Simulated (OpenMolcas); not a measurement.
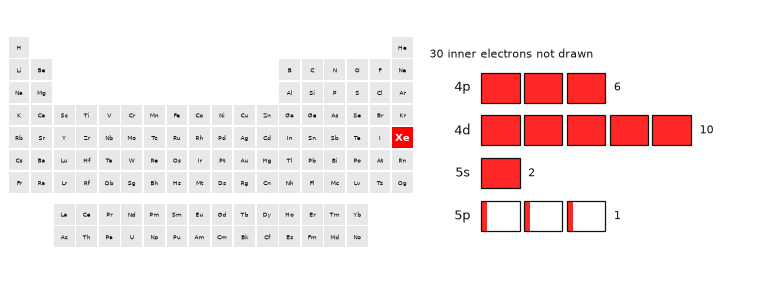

Figure 1. Left, the place of xenon in the periodic table; right, the outer shells of the leading configuration of the lowest level: a box for each of the 2l + 1 orbitals, shaded by the share of the shell that is filled, with the electron count at the right.

## Multiconfigurational calculation for Xe⁵⁺

- system: Xe⁵⁺.
- method: state-averaged SS-RASPT2, IPEA shift 0.25, real shift 0.2 hartree, closed shells 4d correlated, active space 3 electrons in the shells 5s 5p 5d; RAS3 5d with at most 2 electrons, basis ANO-RCC-VQZP, DKH2 scalar Hamiltonian, spin-orbit coupling by RASSI with atomic mean-field integrals (OpenMolcas)

## Input
```
&GATEWAY
Coord
1

Xe 0.0 0.0 0.0
Basis=ANO-RCC-VQZP
Group=XYZ
NoMove
AngMom=0.0 0.0 0.0
AMFI
&SEWARD
&RASSCF
FileOrb=start.orb
Symmetry=2
Spin=4
nActEl=3 0 0
Inactive=14 9
Ras2=1 3
CIRoot=1 1 1
SDav=1
CIMx=300
Iter=120 100
PrWF=0.3
OrbListing=Nothing
MaxOrb=0
Atom
>>> COPY $Project.JobIph JOBPRE
&RASSCF
FileOrb=start.orb
Symmetry=2
Spin=4
nActEl=3 0 2
Inactive=14 9
Ras2=1 3
Ras3=5 0
CIRoot=1 1 1
SDav=46
CIMx=300
Iter=120 100
PrWF=0.3
OrbListing=Nothing
MaxOrb=0
Thrs=2.0e-7 1.0e-1 5.0e-4
Atom
>>> COPY $Project.JobIph JOB001
&RASSCF
FileOrb=start.orb
Symmetry=2
Spin=2
nActEl=3 0 2
Inactive=14 9
Ras2=1 3
Ras3=5 0
CIRoot=11 11 1
SDav=116
CIMx=300
Iter=120 100
PrWF=0.3
OrbListing=Nothing
MaxOrb=0
Thrs=2.0e-7 1.0e-1 5.0e-4
Atom
>>> COPY $Project.JobIph JOB002
&RASSCF
FileOrb=start.orb
Symmetry=1
Spin=4
nActEl=3 0 2
Inactive=14 9
Ras2=1 3
Ras3=5 0
CIRoot=3 3 1
SDav=28
CIMx=300
Iter=120 100
PrWF=0.3
OrbListing=Nothing
MaxOrb=0
Thrs=2.0e-7 1.0e-1 5.0e-4
Atom
>>> COPY $Project.JobIph JOB003
&RASSCF
FileOrb=start.orb
Symmetry=1
Spin=2
nActEl=3 0 2
Inactive=14 9
Ras2=1 3
Ras3=5 0
CIRoot=9 9 1
SDav=84
CIMx=300
Iter=120 100
PrWF=0.3
OrbListing=Nothing
MaxOrb=0
Thrs=2.0e-7 1.0e-1 5.0e-4
Atom
>>> COPY $Project.JobIph JOB004
&RASSI
NrOfJobIphs=4 1 11 3 9
1
1 2 3 4 5 6 7 8 9 10 11
1 2 3
1 2 3 4 5 6 7 8 9
IphNames
JOB001
JOB002
JOB003
JOB004
EJob
SpinOrbit
DIPRint=1.0
SOCoupling=1000.0
Subsets=2
MEES
Property=10
'ANGMOM' 1 'ANGMOM' 2 'ANGMOM' 3 'MLTPL  1' 1 'MLTPL  1' 2 'MLTPL  1' 3
'AMFI' 1 'AMFI' 2 'AMFI' 3 'MLTPL  2' 6
SOProperty=3
'ANGMOM' 1 'ANGMOM' 2 'ANGMOM' 3
>>> COPY JOB001 $Project.JobIph
&CASPT2
Multistate=1 1
Frozen=9 9
IPEA=0.25
Shift=0.2
MaxIter=60
WThr=0.0 0.3 0.05
PrWF=0.5
NoMix
>>> COPY JOB002 $Project.JobIph
&CASPT2
Multistate=11 1 2 3 4 5 6 7 8 9 10 11
Frozen=9 9
IPEA=0.25
Shift=0.2
MaxIter=60
WThr=0.0 0.3 0.05
PrWF=0.5
NoMix
>>> COPY JOB003 $Project.JobIph
&CASPT2
Multistate=3 1 2 3
Frozen=9 9
IPEA=0.25
Shift=0.2
MaxIter=60
WThr=0.0 0.3 0.05
PrWF=0.5
NoMix
>>> COPY JOB004 $Project.JobIph
&CASPT2
Multistate=9 1 2 3 4 5 6 7 8 9
Frozen=9 9
IPEA=0.25
Shift=0.2
MaxIter=60
WThr=0.0 0.3 0.05
PrWF=0.5
NoMix
```

The file start.orb holds starting orbitals from an earlier step. A driver script formed the levels outside the program, from RASSI's spin-orbit matrix and the CASPT2 energies (for multi-state variants, the effective Hamiltonian), averaged over the components of each term or state. The log and the time are those of the CASPT2 step.

## The program's output (extracts)
```
--- CASPT2 ---
Orbital specifications:
      -----------------------

      Symmetry species                           1   2
                                                ag  au
      Frozen orbitals                            9   9
      Inactive orbitals                          5   0
      Active orbitals                            6   3
      Secondary orbitals                        31  30
      Deleted orbitals                           0   0
      Number of basis functions                 51  42
Type of calculation                        SS-CASPT2
      Fock operator                              state-specific
      IPEA shift                                 0.25
      Real shift                                 0.20
      Imaginary shift                            0.00
      The input orbitals will be transformed to quasi-canonical
Reference energy:       -7434.6849633285
      E2 (Non-variational):      -0.4801112889
      Shift correction:          -0.0108095418
      E2 (Variational):          -0.4909208307
      Total energy:           -7435.1758841591
      Residual norm:              0.0000001539
      Reference weight:           0.94872
      Contributions to the CASPT2 correlation energy
      Active & Virtual Only:         -0.0034503310
      One Inactive Excited:          -0.1270188046
      Two Inactive Excited:          -0.3496421533
::    CASPT2 Root  1     Total energy:  -7435.17588416
--- CASPT2 ---
Orbital specifications:
      -----------------------

      Symmetry species                           1   2
                                                ag  au
      Frozen orbitals                            9   9
      Inactive orbitals                          5   0
      Active orbitals                            6   3
      Secondary orbitals                        31  30
      Deleted orbitals                           0   0
      Number of basis functions                 51  42
Type of calculation                        MS-CASPT2
      Fock operator                              state-specific
      IPEA shift                                 0.25
      Real shift                                 0.20
      Imaginary shift                            0.00
      The input orbitals will be transformed to quasi-canonical
Reference energy:       -7435.7284545308
      E2 (Non-variational):      -0.4779037211
      Shift correction:          -0.0101751147
      E2 (Variational):          -0.4880788358
      Total energy:           -7436.2165333666
      Residual norm:              0.0000009300
      Reference weight:           0.95159
      Contributions to the CASPT2 correlation energy
      Active & Virtual Only:         -0.0105160421
      One Inactive Excited:          -0.1175577966
      Two Inactive Excited:          -0.3498298824
Reference energy:       -7435.7284545308
      E2 (Non-variational):      -0.4779037162
      Shift correction:          -0.0101751143
      E2 (Variational):          -0.4880788305
      Total energy:           -7436.2165333613
      Residual norm:              0.0000009300
      Reference weight:           0.95159
      Contributions to the CASPT2 correlation energy
      Active & Virtual Only:         -0.0105160372
      One Inactive Excited:          -0.1175577966
      Two Inactive Excited:          -0.3498298824
::    CASPT2 Root  1     Total energy:  -7436.21653337
::    CASPT2 Root  2     Total energy:  -7436.21653336
::    CASPT2 Root  3     Total energy:  -7436.21655861
::    CASPT2 Root  4     Total energy:  -7435.16562205
::    CASPT2 Root  5     Total energy:  -7435.16550671
::    CASPT2 Root  6     Total energy:  -7435.16551390
::    CASPT2 Root  7     Total energy:  -7435.16550673
::    CASPT2 Root  8     Total energy:  -7435.16550840
::    CASPT2 Root  9     Total energy:  -7435.08025419
::    CASPT2 Root 10     Total energy:  -7435.08025410
::    CASPT2 Root 11     Total energy:  -7435.08033240
::    MS-CASPT2 Root  1     Total energy:  -7436.21750672
::    MS-CASPT2 Root  2     Total energy:  -7436.21748082
::    MS-CASPT2 Root  3     Total energy:  -7436.21748082
::    MS-CASPT2 Root  4     Total energy:  -7435.16563514
::    MS-CASPT2 Root  5     Total energy:  -7435.16552808
::    MS-CASPT2 Root  6     Total energy:  -7435.16550670
::    MS-CASPT2 Root  7     Total energy:  -7435.16549966
::    MS-CASPT2 Root  8     Total energy:  -7435.16548820
::    MS-CASPT2 Root  9     Total energy:  -7435.07938429
::    MS-CASPT2 Root 10     Total energy:  -7435.07930673
::    MS-CASPT2 Root 11     Total energy:  -7435.07930665
--- CASPT2 ---
Orbital specifications:
      -----------------------

      Symmetry species                           1   2
                                                ag  au
      Frozen orbitals                            9   9
      Inactive orbitals                          5   0
      Active orbitals                            6   3
      Secondary orbitals                        31  30
      Deleted orbitals                           0   0
      Number of basis functions                 51  42
Type of calculation                        MS-CASPT2
      Fock operator                              state-specific
      IPEA shift                                 0.25
      Real shift                                 0.20
      Imaginary shift                            0.00
      The input orbitals will be transformed to quasi-canonical
Reference energy:       -7435.3338435356
      E2 (Non-variational):      -0.4465980348
      Shift correction:          -0.0090883326
      E2 (Variational):          -0.4556863674
      Total energy:           -7435.7895299030
      Residual norm:              0.0000001007
      Reference weight:           0.95653
      Contributions to the CASPT2 correlation energy
      Active & Virtual Only:         -0.0030434892
      One Inactive Excited:          -0.0939860859
      Two Inactive Excited:          -0.3495684597
Reference energy:       -7435.3338435354
      E2 (Non-variational):      -0.4465963392
      Shift correction:          -0.0090881920
      E2 (Variational):          -0.4556845312
      Total energy:           -7435.7895280666
      Residual norm:              0.0000001007
      Reference weight:           0.95653
      Contributions to the CASPT2 correlation energy
      Active & Virtual Only:         -0.0030433352
      One Inactive Excited:          -0.0939845442
      Two Inactive Excited:          -0.3495684598
::    CASPT2 Root  1     Total energy:  -7435.78952990
::    CASPT2 Root  2     Total energy:  -7435.78952807
::    CASPT2 Root  3     Total energy:  -7435.78952803
::    MS-CASPT2 Root  1     Total energy:  -7435.78952990
::    MS-CASPT2 Root  2     Total energy:  -7435.78952807
::    MS-CASPT2 Root  3     Total energy:  -7435.78952803
--- CASPT2 ---
Orbital specifications:
      -----------------------

      Symmetry species                           1   2
                                                ag  au
      Frozen orbitals                            9   9
      Inactive orbitals                          5   0
      Active orbitals                            6   3
      Secondary orbitals                        31  30
      Deleted orbitals                           0   0
      Number of basis functions                 51  42
Type of calculation                        MS-CASPT2
      Fock operator                              state-specific
      IPEA shift                                 0.25
      Real shift                                 0.20
      Imaginary shift                            0.00
      The input orbitals will be transformed to quasi-canonical
Reference energy:       -7435.2108448702
      E2 (Non-variational):      -0.4670003043
      Shift correction:          -0.0105099004
      E2 (Variational):          -0.4775102047
      Total energy:           -7435.6883550750
      Residual norm:              0.0000003681
      Reference weight:           0.95007
      Contributions to the CASPT2 correlation energy
      Active & Virtual Only:         -0.0131947073
      One Inactive Excited:          -0.1044336725
      Two Inactive Excited:          -0.3493719245
Reference energy:       -7435.2108448702
      E2 (Non-variational):      -0.4670018480
      Shift correction:          -0.0105102593
      E2 (Variational):          -0.4775121073
      Total energy:           -7435.6883569775
      Residual norm:              0.0000003683
      Reference weight:           0.95007
      Contributions to the CASPT2 correlation energy
      Active & Virtual Only:         -0.0131962835
      One Inactive Excited:          -0.1044336397
      Two Inactive Excited:          -0.3493719248
::    CASPT2 Root  1     Total energy:  -7435.68835507
::    CASPT2 Root  2     Total energy:  -7435.68835698
::    CASPT2 Root  3     Total energy:  -7435.68835698
::    CASPT2 Root  4     Total energy:  -7435.68835695
::    CASPT2 Root  5     Total energy:  -7435.68828531
::    CASPT2 Root  6     Total energy:  -7435.58117311
::    CASPT2 Root  7     Total energy:  -7435.56926964
::    CASPT2 Root  8     Total energy:  -7435.56926747
::    CASPT2 Root  9     Total energy:  -7435.56926951
::    MS-CASPT2 Root  1     Total energy:  -7435.68837210
::    MS-CASPT2 Root  2     Total energy:  -7435.68836411
::    MS-CASPT2 Root  3     Total energy:  -7435.68835711
::    MS-CASPT2 Root  4     Total energy:  -7435.68834013
::    MS-CASPT2 Root  5     Total energy:  -7435.68828499
::    MS-CASPT2 Root  6     Total energy:  -7435.58116598
::    MS-CASPT2 Root  7     Total energy:  -7435.56926962
::    MS-CASPT2 Root  8     Total energy:  -7435.56926951
::    MS-CASPT2 Root  9     Total energy:  -7435.56926747
```

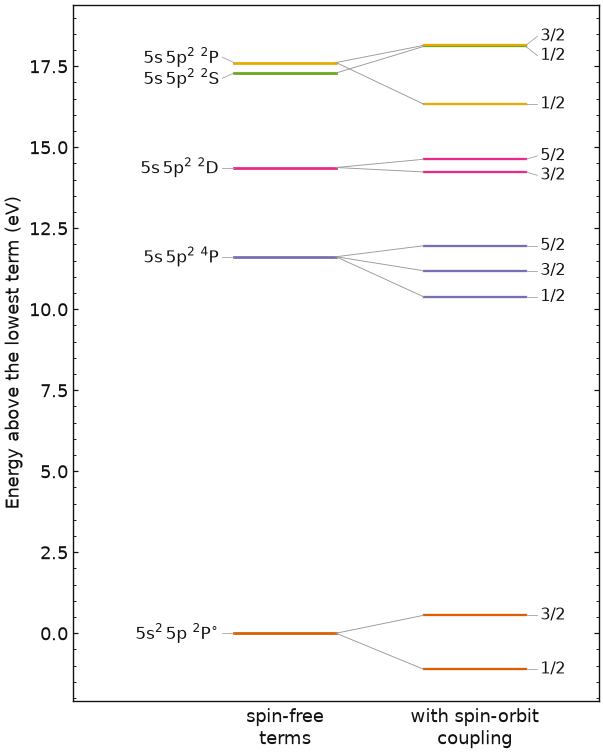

Figure 2. Terms of Xe⁵⁺ without and with spin-orbit coupling; numbers at the right are J. 5s² 5p ²P° (at 0) splits over 1.67 eV into J = 1/2, 3/2 from the bottom up (normal); 5s 5p² ⁴P (at 11.6 eV) splits over 1.58 eV into J = 1/2, 3/2, 5/2 from the bottom up (normal); 5s 5p² ²D (at 14.4 eV) splits over 0.391 eV into J = 3/2, 5/2 from the bottom up (normal); 5s 5p² ²S (at 17.3 eV) gives the one level J = 1/2; 5s 5p² ²P (at 17.6 eV) splits over 1.81 eV into J = 1/2, 3/2 from the bottom up (normal). The ground level lies 1.11 eV below the lowest term.

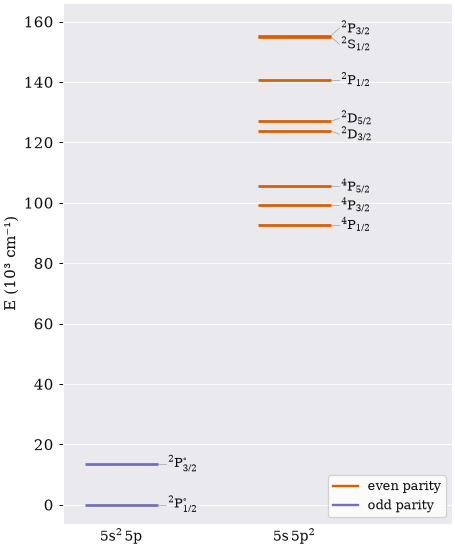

Figure 3. Level diagram of Xe VI (Xe⁵⁺). The lowest level is 5s² 5p ²P°₁/₂. The first excited level, 5s² 5p ²P°₃/₂, lies at 13,400 cm⁻¹. Among those computed, the lowest level of opposite parity, 5s 5p² ⁴P₁/₂, is at 92,700 cm⁻¹. The leading LS term holds 90 % of a level on average, 100 % of the ground level. The ground level has g = 0.666. Spin-orbit coupling puts the ground level 8,970 cm⁻¹ below the lowest spin-free term.

```
Configuration   Level  E (cm⁻¹)  Landé g
       5s² 5p  ²P°₁/₂         0    0.666
       5s² 5p  ²P°₃/₂    13,440    1.334
       5s 5p²   ⁴P₁/₂    92,720    2.636
       5s 5p²   ⁴P₃/₂    99,200    1.727
       5s 5p²   ⁴P₅/₂   105,400    1.566
       5s 5p²   ²D₃/₂   123,800    0.824
       5s 5p²   ²D₅/₂   126,900    1.236
       5s 5p²   ²P₁/₂   140,700    1.118
       5s 5p²   ²S₁/₂   155,000    1.585
       5s 5p²   ²P₃/₂   155,300    1.318
```

## Key numbers

- outcome: converged
- lowest level: 5s² 5p ²P°₁/₂
- first excited level: 5s² 5p ²P°₃/₂, 13,435 cm⁻¹ (measured: 15,599)
- energy of the lowest spin-free term: −7436.21654 hartree
- energy of the lowest spin-orbit level: −7436.25740 hartree
- CASPT2 correlation energy: −0.4881 hartree
- largest spread among components of a term: 25.3 cm⁻¹
- lowest reference weight: 0.941
- hardware: 1 CPU thread, shared host
- wall time: 18 s

## Remarks

The run is of multi-state type; this report uses its single-state energies. To bear in mind: extra active shells serve correlation only, their own levels not computed; some levels are strong mixtures of terms (leading term under 70 %); only configurations of the active space are included.
